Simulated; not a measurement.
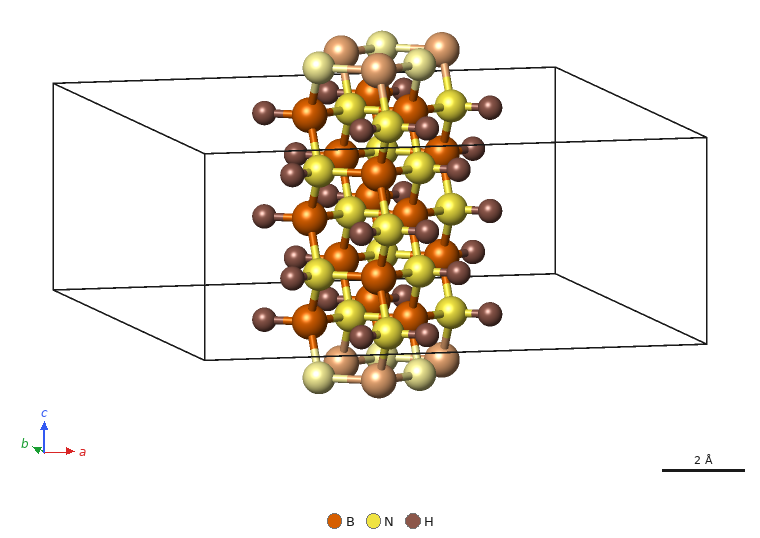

Figure 1. The starting structure (ball-and-stick view of the 2 repeat of the cell, with the vacuum cut short, seen slightly off an axis; neighbours outside the cell are drawn fainter). An atom can appear more than once, as a periodic image.

## Run report: B3H5N3, geometry relaxation (part 1 of 6)

B3H5N3 (22 atoms in the cell), computed with DFT PBE, scalar-relativistic, plane waves, PAW, no spin polarisation.

The structure derives from a Materials Project entry. It belongs to a series of runs on one base structure; here: wire along [1 1 0], 12 atoms a period, capped with H.

The program's output:
```
Engine: dft, aarch64-unknown-linux-gnu
Pseudopotentials: kind: paw
Pseudopotential: B, paw, valence charge 3, recommended cutoff 420 eV (normal), B.paw
Pseudopotential: N, paw, valence charge 5, recommended cutoff 420 eV (normal), N.paw
Pseudopotential: H, paw, valence charge 1, recommended cutoff 420 eV (normal), H.paw
Functional definition: PBE
  parameter kappa = 0.804
  parameter beta = 0.06672455060314922
  exchange = pbe_x(kappa = kappa, mu = beta*pi^2/3)
  correlation = pbe_c(beta = beta)
Crystal: 22 atoms, lattice volume = 641.070 Å³
Basis set: ecut = 420 eV, 12585 PW (Γ), exchange–correlation on 200×240×36 points (8 copies of the dense FFT grid, shifted against one another)
Bands: 51, of which v1, the nominal top of the filled ones, is band 29 counted from 1 (28 counted from 0)
Symmetry: 2 space group operations
Space group: Pm (ITA 6), of the structure as read, at distance tolerance 8.6e-5 Å
k-points: 7 of 13
Non-local potential: B, projectors of the file, l = 0: 2, l = 1: 2, l = 2: 1
Non-local potential: N, projectors of the file, l = 0: 2, l = 1: 2, l = 2: 1
Non-local potential: H, projectors of the file, l = 0: 2, l = 1: 1
PAW form: soft (Blöchl's): semilocal exchange-correlation on the pseudo side does not see the compensation charge
PAW one-centre angular grid: B, 110 points (default); XC on 64 Gauss nodes
PAW one-centre angular grid: N, 110 points (default); XC on 64 Gauss nodes
PAW one-centre angular grid: H, 110 points (default); XC on 64 Gauss nodes
Initial density: superposition of atomic densities (neutral atoms: chi_scale 0, normalization atom), corrected by the library's trained network
Initial wavefunctions: pseudopotential atomic-orbital guess
Functional: x = pbe(κ = 0.804, μ = 0.2195149727645171), c = pbe(β = 0.06672455060314922)
SCF iter   1: F=—  HF=-3409.843593 eV  |F-HF|=—  |Δ(HF+E_count)|=         —  Δρ=6.53e-3  dr2=3.37e0  ethr=1.77e-3  ⟨swp⟩=10.0  Hψ=2362  notcnv=0  defer=83
preconditioner: auto → Resta (q_TF=auto, 1.828 Å⁻¹)  ε∞=1.6  [insulator: Δε(μ)=2.860 eV  Ē_g=14.794 eV  σ=0.050 eV  W_gap=1.00  n_scr=64 (ndim 8)  ℏωp=11.2 eV  f_vac=0.717  D(μ)=0.00/eV (n_scr^D=0)  ε∞_Penn≈1.6  vacuum switching on, ρ_ref=1.6e-2 e/Å³]
SCF iter   2: F=—  HF=-3410.107167 eV  |F-HF|=—  |Δ(HF+E_count)|=   2.64e-1  Δρ=2.73e-2  dr2=4.29e1  ethr=1.77e-3  ⟨swp⟩=3.3  Hψ=644  notcnv=0  defer=121  recentre
preconditioner: auto → LDOS  [insulator: Δε(μ)=0.225 eV  Ē_g=13.253 eV  σ=0.050 eV  W_gap=0.77  n_scr=64 (ndim 8)  ℏωp=10.8 eV  f_vac=0.728  D(μ)=6.58/eV (n_scr^D=36)  ε∞_Penn≈1.7  β→1.0]
SCF iter   3: F=—  HF=-3409.448663 eV  |F-HF|=—  |Δ(HF+E_count)|=   6.59e-1  Δρ=5.41e-3  dr2=2.38e0  ethr=1.77e-3  ⟨swp⟩=3.0  Hψ=605  notcnv=0  defer=106
SCF iter   4: F=—  HF=-3409.025644 eV  |F-HF|=—  |Δ(HF+E_count)|=   4.23e-1  Δρ=4.52e-3  dr2=1.41e0  ethr=1.77e-3  ⟨swp⟩=2.0  Hψ=436  notcnv=0  defer=123
SCF iter   5: F=—  HF=-3408.785060 eV  |F-HF|=—  |Δ(HF+E_count)|=   2.41e-1  Δρ=3.76e-3  dr2=8.32e-1  ethr=1.77e-3  ⟨swp⟩=2.0  Hψ=252  notcnv=0  defer=123
SCF iter   6: F=—  HF=-3408.670777 eV  |F-HF|=—  |Δ(HF+E_count)|=   1.14e-1  Δρ=1.57e-3  dr2=1.16e-1  ethr=1.43e-3  ⟨swp⟩=1.0  Hψ=413  notcnv=0  defer=123
SCF iter   7: F=—  HF=-3408.772159 eV  |F-HF|=—  |Δ(HF+E_count)|=   1.01e-1  Δρ=8.47e-3  dr2=4.12e0  ethr=1.99e-4  ⟨swp⟩=2.0  Hψ=305  notcnv=0  defer=123  recentre
SCF iter   8: F=—  HF=-3408.671373 eV  |F-HF|=—  |Δ(HF+E_count)|=   1.01e-1  Δρ=1.64e-3  dr2=1.49e-1  ethr=1.99e-4  ⟨swp⟩=3.0  Hψ=459  notcnv=0  defer=117
SCF iter   9: F=—  HF=-3408.682820 eV  |F-HF|=—  |Δ(HF+E_count)|=   1.14e-2  Δρ=3.59e-3  dr2=7.44e-1  ethr=1.99e-4  ⟨swp⟩=1.3  Hψ=245  notcnv=0  defer=117  recentre
SCF iter  10: F=—  HF=-3408.668687 eV  |F-HF|=—  |Δ(HF+E_count)|=   1.41e-2  Δρ=1.20e-3  dr2=8.37e-2  ethr=1.99e-4  ⟨swp⟩=1.0  Hψ=240  notcnv=0  defer=117
SCF iter  11: F=—  HF=-3408.667279 eV  |F-HF|=—  |Δ(HF+E_count)|=   1.41e-3  Δρ=2.69e-4  dr2=3.21e-3  ethr=1.44e-4  ⟨swp⟩=1.3  Hψ=245  notcnv=0  defer=117
SCF iter  12: F=—  HF=-3408.669800 eV  |F-HF|=—  |Δ(HF+E_count)|=   2.52e-3  Δρ=1.61e-3  dr2=1.51e-1  ethr=5.54e-6  ⟨swp⟩=1.1  Hψ=268  notcnv=0  defer=117
SCF iter  13: F=—  HF=-3408.667376 eV  |F-HF|=—  |Δ(HF+E_count)|=   2.42e-3  Δρ=2.73e-4  dr2=4.56e-3  ethr=5.54e-6  ⟨swp⟩=1.0  Hψ=341  notcnv=0  defer=117
SCF iter  14: F=—  HF=-3408.667299 eV  |F-HF|=—  |Δ(HF+E_count)|=   7.67e-5  Δρ=6.96e-5  dr2=9.27e-5  ethr=5.54e-6  ⟨swp⟩=1.0  Hψ=265  notcnv=0  defer=117
SCF iter  15: F=—  HF=-3408.667334 eV  |F-HF|=—  |Δ(HF+E_count)|=   3.50e-5  Δρ=5.21e-5  dr2=7.83e-5  ethr=1.60e-7  ⟨swp⟩=2.0  Hψ=347  notcnv=0  defer=117
SCF iter  16: F=—  HF=-3408.667336 eV  |F-HF|=—  |Δ(HF+E_count)|=   2.28e-6  Δρ=4.78e-5  dr2=8.12e-5  ethr=1.35e-7  ⟨swp⟩=1.1  Hψ=241  notcnv=0  defer=117
SCF iter  17: F=—  HF=-3408.667337 eV  |F-HF|=—  |Δ(HF+E_count)|=   5.02e-7  Δρ=3.17e-5  dr2=1.48e-5  ethr=1.35e-7  ⟨swp⟩=1.1  Hψ=241  notcnv=0  defer=117
SCF iter  18: F=—  HF=-3408.667337 eV  |F-HF|=—  |Δ(HF+E_count)|=   4.14e-7  Δρ=2.03e-5  dr2=4.66e-6  ethr=2.55e-8  ⟨swp⟩=2.1  Hψ=346  notcnv=0  defer=117
SCF iter  19: F=—  HF=-3408.667338 eV  |F-HF|=—  |Δ(HF+E_count)|=   6.83e-7  Δρ=1.52e-5  dr2=3.21e-6  ethr=8.03e-9  ⟨swp⟩=2.6  Hψ=389  notcnv=0  defer=117
SCF iter  20: F=—  HF=-3408.667338 eV  |F-HF|=—  |Δ(HF+E_count)|=   3.72e-7  Δρ=1.29e-5  dr2=2.56e-6  ethr=5.53e-9  ⟨swp⟩=1.4  Hψ=245  notcnv=0  defer=117
SCF iter  21: F=—  HF=-3408.667339 eV  |F-HF|=—  |Δ(HF+E_count)|=   4.26e-7  Δρ=1.01e-5  dr2=1.10e-6  ethr=4.42e-9  ⟨swp⟩=1.4  Hψ=245  notcnv=0  defer=117
SCF iter  22: F=—  HF=-3408.667339 eV  |F-HF|=—  |Δ(HF+E_count)|=   2.32e-7  Δρ=7.27e-6  dr2=9.56e-7  ethr=1.90e-9  ⟨swp⟩=2.6  Hψ=342  notcnv=0  defer=117
SCF iter  23: F=—  HF=-3408.667339 eV  |F-HF|=—  |Δ(HF+E_count)|=   6.15e-8  Δρ=5.30e-6  dr2=3.10e-7  ethr=1.65e-9  ⟨swp⟩=2.1  Hψ=343  notcnv=0  defer=117
SCF iter  24: F=—  HF=-3408.667339 eV  |F-HF|=—  |Δ(HF+E_count)|=   4.27e-8  Δρ=4.01e-6  dr2=2.16e-7  ethr=5.34e-10  ⟨swp⟩=2.0  Hψ=384  notcnv=0  defer=117
SCF iter  25: F=—  HF=-3408.667339 eV  |F-HF|=—  |Δ(HF+E_count)|=   5.13e-8  Δρ=3.21e-6  dr2=1.26e-7  ethr=3.73e-10  ⟨swp⟩=1.7  Hψ=246  notcnv=0  defer=117
SCF iter  26: F=-3408.667339 eV  HF=-3408.667339 eV  |F-HF|=1.41e-7  |Δ(HF+E_count)|=   1.87e-7  Δρ=2.11e-6  dr2=4.22e-8  ethr=1.72e-10  ⟨swp⟩=34.4  Hψ=4291  notcnv=0
SCF 1 converged in 26 iterations: F = -3408.667339 eV  dr2 = 4.22e-8
  greatest PAW one-centre occupation: 0.801 electrons in one spin orbital (limit 2), on the N atom at site 9 (counted from 0), in its partial waves of l = 0
relax step   1: F+E_penalty+E_count = -3408.66733925 eV  Δ(F+E_penalty+E_count) = +0.000e0 eV  max|allowed force component| = 2.422e0 eV/Å  Δτ_max = 0.0000 Å  P = +1.075 GPa  Ω = 641.070 Å³  fix = [a, b, alpha, beta, gamma]  reactions: a +0.300, b +0.764 GPa; gamma +0.002 GPa/rad  (26 SCF iters, dr2 threshold 1.00e-7 eV, accepted)
Crystal: 22 atoms, lattice volume = 645.212 Å³
Basis set: ecut = 420 eV, 12649 PW (Γ), exchange–correlation on 200×240×36 points (8 copies of the dense FFT grid, shifted against one another)
Initial density: handed on by an earlier stage of this run
Initial wavefunctions: those handed on with the density
iter 1 solved again at ethr=2.19e-3 eV; its pass at ethr=3.10e-3 eV (dr2=1.27e0 eV) is discarded
SCF iter   1: F=—  HF=-3409.063966 eV  |F-HF|=—  |Δ(HF+E_count)|=         —  Δρ=6.43e-3  dr2=1.28e0  ethr=2.19e-3  ⟨swp⟩=2.6  Hψ=1578  notcnv=0
preconditioner: auto → LDOS  [metal: Δε(μ)=0.027 eV  Ē_g=13.678 eV  σ=0.050 eV  W_gap=0.28  n_scr=64 (ndim 8)  ℏωp=10.9 eV  f_vac=0.724  D(μ)=12.96/eV (n_scr^D=70)  β→1.0]
SCF iter   2: F=—  HF=-3409.239100 eV  |F-HF|=—  |Δ(HF+E_count)|=   1.75e-1  Δρ=4.23e-3  dr2=1.04e0  ethr=2.19e-3  ⟨swp⟩=3.6  Hψ=847  notcnv=0  defer=69
preconditioner: auto → Resta (q_TF=auto, 1.826 Å⁻¹)  ε∞=1.6  [insulator: Δε(μ)=0.902 eV  Ē_g=14.310 eV  σ=0.050 eV  W_gap=1.00  n_scr=64 (ndim 8)  ℏωp=11.0 eV  f_vac=0.723  D(μ)=0.00/eV (n_scr^D=0)  ε∞_Penn≈1.6  vacuum switching on, ρ_ref=1.5e-2 e/Å³  β→0.5]
SCF iter   3: F=—  HF=-3409.082978 eV  |F-HF|=—  |Δ(HF+E_count)|=   1.56e-1  Δρ=3.21e-3  dr2=5.89e-1  ethr=1.80e-3  ⟨swp⟩=2.3  Hψ=389  notcnv=0  defer=116
SCF iter   4: F=—  HF=-3409.013549 eV  |F-HF|=—  |Δ(HF+E_count)|=   6.94e-2  Δρ=2.40e-3  dr2=2.86e-1  ethr=1.02e-3  ⟨swp⟩=1.0  Hψ=335  notcnv=0  defer=116
SCF iter   5: F=—  HF=-3409.133271 eV  |F-HF|=—  |Δ(HF+E_count)|=   1.20e-1  Δρ=9.58e-3  dr2=5.00e0  ethr=4.92e-4  ⟨swp⟩=2.3  Hψ=334  notcnv=0  defer=119  recentre
SCF iter   6: F=—  HF=-3409.006439 eV  |F-HF|=—  |Δ(HF+E_count)|=   1.27e-1  Δρ=1.83e-3  dr2=1.77e-1  ethr=4.92e-4  ⟨swp⟩=1.0  Hψ=337  notcnv=0  defer=119
SCF iter   7: F=—  HF=-3409.011478 eV  |F-HF|=—  |Δ(HF+E_count)|=   5.04e-3  Δρ=2.13e-3  dr2=2.48e-1  ethr=3.06e-4  ⟨swp⟩=1.6  Hψ=316  notcnv=0  defer=120
SCF iter   8: F=—  HF=-3409.006976 eV  |F-HF|=—  |Δ(HF+E_count)|=   4.50e-3  Δρ=1.57e-3  dr2=1.40e-1  ethr=3.06e-4  ⟨swp⟩=1.0  Hψ=237  notcnv=0  defer=120
SCF iter   9: F=—  HF=-3409.003295 eV  |F-HF|=—  |Δ(HF+E_count)|=   3.68e-3  Δρ=4.75e-4  dr2=1.21e-2  ethr=2.42e-4  ⟨swp⟩=1.0  Hψ=237  notcnv=0  defer=120
SCF iter  10: F=—  HF=-3409.002992 eV  |F-HF|=—  |Δ(HF+E_count)|=   3.03e-4  Δρ=3.16e-4  dr2=5.75e-3  ethr=2.08e-5  ⟨swp⟩=1.6  Hψ=273  notcnv=0  defer=120
SCF iter  11: F=—  HF=-3409.002869 eV  |F-HF|=—  |Δ(HF+E_count)|=   1.22e-4  Δρ=2.52e-5  dr2=9.05e-6  ethr=9.91e-6  ⟨swp⟩=1.4  Hψ=240  notcnv=0  defer=120
SCF iter  12: F=—  HF=-3409.002881 eV  |F-HF|=—  |Δ(HF+E_count)|=   1.19e-5  Δρ=2.01e-5  dr2=1.61e-5  ethr=1.56e-8  ⟨swp⟩=2.4  Hψ=434  notcnv=0  defer=120
iter 13 did not close the SCF: its close was put off until two iterations running show no level that it waits for move by more than its bar (scf_convergence_deferred on its scf_iter line)
SCF iter  13: F=-3409.002881 eV  HF=-3409.002881 eV  |F-HF|=5.35e-7  |Δ(HF+E_count)|=   1.30e-7  Δρ=6.25e-6  dr2=8.48e-7  ethr=3.79e-9  ⟨swp⟩=26.4  Hψ=3717  notcnv=0
iter 14 did not close the SCF: its close was put off until two iterations running show no level that it waits for move by more than its bar (scf_convergence_deferred on its scf_iter line)
SCF iter  14: F=-3409.002881 eV  HF=-3409.002881 eV  |F-HF|=1.30e-8  |Δ(HF+E_count)|=   5.35e-8  Δρ=2.14e-6  dr2=5.04e-8  ethr=1.46e-9  ⟨swp⟩=11.7  Hψ=2472  notcnv=0
SCF iter  15: F=-3409.002881 eV  HF=-3409.002881 eV  |F-HF|=1.60e-8  |Δ(HF+E_count)|=   1.23e-8  Δρ=9.00e-7  dr2=2.20e-8  ethr=8.70e-11  ⟨swp⟩=9.9  Hψ=2183  notcnv=0
SCF 2 converged in 15 iterations: F = -3409.002881 eV  dr2 = 2.20e-8
[... from here on the iterations of each SCF are left out, up to the last one ...]
relax step   2: F+E_penalty+E_count = -3409.00288130 eV  Δ(F+E_penalty+E_count) = -3.355e-1 eV  max|allowed force component| = 1.316e0 eV/Å  Δτ_max = 0.0752 Å  P = +0.413 GPa  Ω = 645.212 Å³  energy of the carried Pulay correction = -3.960e-3 eV  fix = [a, b, alpha, beta, gamma]  reactions: a -0.444, b +0.323 GPa; gamma +0.021 GPa/rad  (15 SCF iters, dr2 threshold 2.20e-6 eV, accepted)
[... from here on the SCF iterations and repeated set-up lines of each step are left out, up to the last step ...]
SCF 3 converged in 13 iterations: F = -3409.163392 eV  dr2 = 1.87e-6
relax step   3: F+E_penalty+E_count = -3409.16339191 eV  Δ(F+E_penalty+E_count) = -1.605e-1 eV  max|allowed force component| = 4.959e-1 eV/Å  Δτ_max = 0.0512 Å  P = +0.009 GPa  Ω = 653.638 Å³  energy of the carried Pulay correction = -1.194e-2 eV  fix = [a, b, alpha, beta, gamma]  reactions: a +0.091, b -0.140 GPa; gamma +0.001 GPa/rad  (13 SCF iters, dr2 threshold 2.20e-6 eV, accepted)
SCF 4 converged in 18 iterations: F = -3409.176706 eV  dr2 = 4.24e-7
relax step   4: F+E_penalty+E_count = -3409.17670555 eV  Δ(F+E_penalty+E_count) = -1.331e-2 eV  max|allowed force component| = 2.027e-1 eV/Å  Δτ_max = 0.0603 Å  P = -0.000 GPa  Ω = 654.175 Å³  energy of the carried Pulay correction = -1.244e-2 eV  fix = [a, b, alpha, beta, gamma]  reactions: a +0.103, b -0.158 GPa; gamma +0.007 GPa/rad  (18 SCF iters, dr2 threshold 2.20e-6 eV, accepted)
SCF 5 converged in 11 iterations: F = -3409.183427 eV  dr2 = 1.52e-6
relax step   5: F+E_penalty+E_count = -3409.18342750 eV  Δ(F+E_penalty+E_count) = -6.722e-3 eV  max|allowed force component| = 7.452e-2 eV/Å  Δτ_max = 0.0501 Å  P = -0.049 GPa  Ω = 654.413 Å³  energy of the carried Pulay correction = -1.267e-2 eV  fix = [a, b, alpha, beta, gamma]  reactions: a +0.013, b -0.186 GPa; gamma +0.005 GPa/rad  (11 SCF iters, dr2 threshold 2.20e-6 eV, accepted)
SCF 6 converged in 11 iterations: F = -3409.184130 eV  dr2 = 3.37e-7
relax step   6: F+E_penalty+E_count = -3409.18413029 eV  Δ(F+E_penalty+E_count) = -7.028e-4 eV  max|allowed force component| = 2.719e-2 eV/Å  Δτ_max = 0.0210 Å  P = -0.049 GPa  Ω = 654.646 Å³  energy of the carried Pulay correction = -1.288e-2 eV  fix = [a, b, alpha, beta, gamma]  reactions: a +0.040, b -0.184 GPa; gamma +0.010 GPa/rad  (11 SCF iters, dr2 threshold 3.47e-7 eV, accepted)
SCF 7 converged in 13 iterations: F = -3409.184486 eV  dr2 = 3.72e-8
relax step   7: F+E_penalty+E_count = -3409.18448589 eV  Δ(F+E_penalty+E_count) = -3.556e-4 eV  max|allowed force component| = 5.751e-3 eV/Å  Δτ_max = 0.0191 Å  P = -0.051 GPa  Ω = 654.629 Å³  energy of the carried Pulay correction = -1.287e-2 eV  fix = [a, b, alpha, beta, gamma]  reactions: a +0.030, b -0.186 GPa; gamma +0.005 GPa/rad  (13 SCF iters, dr2 threshold 4.62e-8 eV, accepted)
SCF 8 converged in 24 iterations: F = -3409.185344 eV  dr2 = 1.82e-12
relax step   8: F+E_penalty+E_count = -3409.18534432 eV  Δ(F+E_penalty+E_count) = -8.584e-4 eV  max|allowed force component| = 3.373e-2 eV/Å  Δτ_max = 0.0784 Å  P = -0.075 GPa  Ω = 654.690 Å³  energy of the carried Pulay correction = -1.293e-2 eV  fix = [a, b, alpha, beta, gamma]  reactions: a -0.011, b -0.210 GPa; gamma -0.003 GPa/rad  (24 SCF iters, accepted)
SCF 9 converged in 18 iterations: F = -3409.186224 eV  dr2 = 1.13e-8
relax step   9: F+E_penalty+E_count = -3409.18622420 eV  Δ(F+E_penalty+E_count) = -8.799e-4 eV  max|allowed force component| = 7.132e-2 eV/Å  Δτ_max = 0.1483 Å  P = -0.150 GPa  Ω = 654.833 Å³  energy of the carried Pulay correction = -1.306e-2 eV  fix = [a, b, alpha, beta, gamma]  reactions: a -0.131, b -0.291 GPa; gamma -0.007 GPa/rad  (18 SCF iters, dr2 threshold 7.11e-8 eV, accepted)
SCF 10 converged in 14 iterations: F = -3409.187720 eV  dr2 = 1.23e-7
relax step  10: F+E_penalty+E_count = -3409.18771988 eV  Δ(F+E_penalty+E_count) = -1.496e-3 eV  max|allowed force component| = 6.887e-2 eV/Å  Δτ_max = 0.0713 Å  P = -0.136 GPa  Ω = 654.892 Å³  energy of the carried Pulay correction = -1.311e-2 eV  fix = [a, b, alpha, beta, gamma]  reactions: a -0.103, b -0.272 GPa; gamma -0.006 GPa/rad  (14 SCF iters, dr2 threshold 3.18e-7 eV, accepted)
SCF 11 converged in 16 iterations: F = -3409.192003 eV  dr2 = 1.14e-7
relax step  11: F+E_penalty+E_count = -3409.19200300 eV  Δ(F+E_penalty+E_count) = -4.283e-3 eV  max|allowed force component| = 6.225e-2 eV/Å  Δτ_max = 0.1941 Å  P = -0.125 GPa  Ω = 654.585 Å³  energy of the carried Pulay correction = -1.283e-2 eV  fix = [a, b, alpha, beta, gamma]  reactions: a -0.087, b -0.285 GPa; gamma +0.009 GPa/rad  (16 SCF iters, dr2 threshold 2.96e-7 eV, accepted)
SCF 12 converged in 18 iterations: F = -3409.194481 eV  dr2 = 2.73e-8
relax step  12: F+E_penalty+E_count = -3409.19448108 eV  Δ(F+E_penalty+E_count) = -2.478e-3 eV  max|allowed force component| = 8.724e-2 eV/Å  Δτ_max = 0.1946 Å  P = -0.176 GPa  Ω = 654.470 Å³  energy of the carried Pulay correction = -1.272e-2 eV  fix = [a, b, alpha, beta, gamma]  reactions: a -0.165, b -0.355 GPa; gamma +0.011 GPa/rad  (18 SCF iters, dr2 threshold 2.42e-7 eV, accepted)
SCF 13 converged in 15 iterations: F = -3409.184984 eV  dr2 = 3.76e-7
relax step  13: F+E_penalty+E_count = -3409.18498387 eV  Δ(F+E_penalty+E_count) = +9.497e-3 eV  max|allowed force component| = 2.028e-1 eV/Å  Δτ_max = 0.1943 Å  P = +0.317 GPa  Ω = 654.197 Å³  energy of the carried Pulay correction = -1.246e-2 eV  fix = [a, b, alpha, beta, gamma]  (15 SCF iters, dr2 threshold 4.76e-7 eV, rejected (line search))
SCF 14 converged in 26 iterations: F = -3409.196794 eV  dr2 = 5.24e-12
relax step  14: F+E_penalty+E_count = -3409.19679439 eV  Δ(F+E_penalty+E_count) = -2.313e-3 eV  max|allowed force component| = 3.947e-2 eV/Å  Δτ_max = 0.0949 Å  P = -0.049 GPa  Ω = 654.471 Å³  energy of the carried Pulay correction = -1.272e-2 eV  fix = [a, b, alpha, beta, gamma]  reactions: a +0.036, b -0.198 GPa; gamma +0.008 GPa/rad  (26 SCF iters, accepted)
SCF 15 converged in 15 iterations: F = -3409.198154 eV  dr2 = 8.91e-8
relax step  15: F+E_penalty+E_count = -3409.19815404 eV  Δ(F+E_penalty+E_count) = -1.360e-3 eV  max|allowed force component| = 5.872e-2 eV/Å  Δτ_max = 0.0966 Å  P = -0.103 GPa  Ω = 654.486 Å³  energy of the carried Pulay correction = -1.273e-2 eV  fix = [a, b, alpha, beta, gamma]  reactions: a -0.055, b -0.258 GPa; gamma +0.013 GPa/rad  (15 SCF iters, dr2 threshold 9.74e-8 eV, accepted)
SCF 16 converged in 18 iterations: F = -3409.199887 eV  dr2 = 1.81e-8
relax step  16: F+E_penalty+E_count = -3409.19988680 eV  Δ(F+E_penalty+E_count) = -1.733e-3 eV  max|allowed force component| = 6.854e-2 eV/Å  Δτ_max = 0.1472 Å  P = -0.182 GPa  Ω = 654.630 Å³  energy of the carried Pulay correction = -1.287e-2 eV  fix = [a, b, alpha, beta, gamma]  reactions: a -0.194, b -0.330 GPa; gamma +0.020 GPa/rad  (18 SCF iters, dr2 threshold 2.16e-7 eV, accepted)
SCF 17 converged in 17 iterations: F = -3409.201455 eV  dr2 = 1.22e-8
```

The PBE cell relaxation behind this (22 atoms in its input) took 11 min on 4 threads of Arm Neoverse V1, with a peak memory of 1.1 GiB. The command was `dft run input.yaml --threads 4 --pin off --max-ram 11264MiB --backend cpu --events-out ev --progress --plain --runs-dir out`. The host was shared with other jobs. The program was a development build.
